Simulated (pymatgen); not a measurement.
# BNH₆ seen with X-rays and with neutrons

BNH₆ (space group Cmc2₁, No. 36), with a = 6.040 Å, b = 6.515 Å and c = 6.056 Å (computed by DFT). Both patterns were computed from this one structure by kinematic theory, for Cu Kα radiation (1.5418 Å) and neutrons of 1.909 Å (nuclear scattering alone). The axis Q = 4π sin θ/λ doesn’t depend on the wavelength, so lines of the same planes stand at the same place.

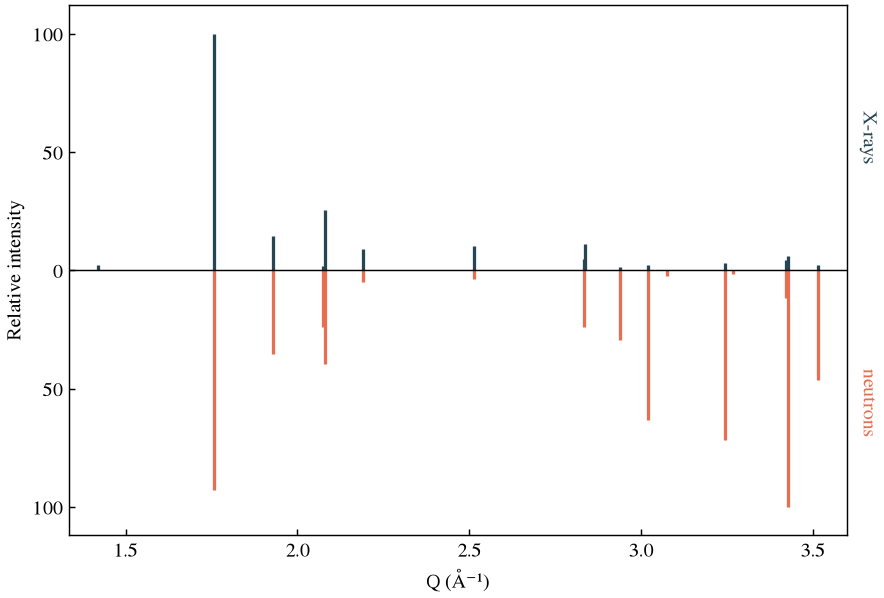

In the range that both cover, (111) (d = 3.575 Å) is the strongest line with X-rays and (311) (d = 1.833 Å) with neutrons. (311) goes from 6 % with X-rays to 100 % with neutrons. X-rays scatter from electrons, so N with 7 of them outweighs H with 1, and the atoms' scattering falls off towards high Q. Neutrons scatter from nuclei, without such a fall-off, and with scattering lengths that have nothing to do with the number of electrons: 9.4 fm for N, 5.3 fm for B and −3.7 fm for H. The negative sign of H means a phase opposite to that of the other nuclei. The X-ray pattern was computed with the atoms at rest, the neutron pattern with B factors of 1.8 to 2.2 Å². Both patterns are scaled to their strongest line in the range shown; lines under about 0.5 % are missing. Whether BNH₆ takes this structure at room conditions isn't tested here.

Run times and hardware (pymatgen, BH6N), all on 1 thread of AMD EPYC 7R43 (Zen 3), shared host:

| run | wall time |
| --- | --- |
| X-ray powder pattern | 5.1 s |
| neutron powder pattern | 5.8 s |
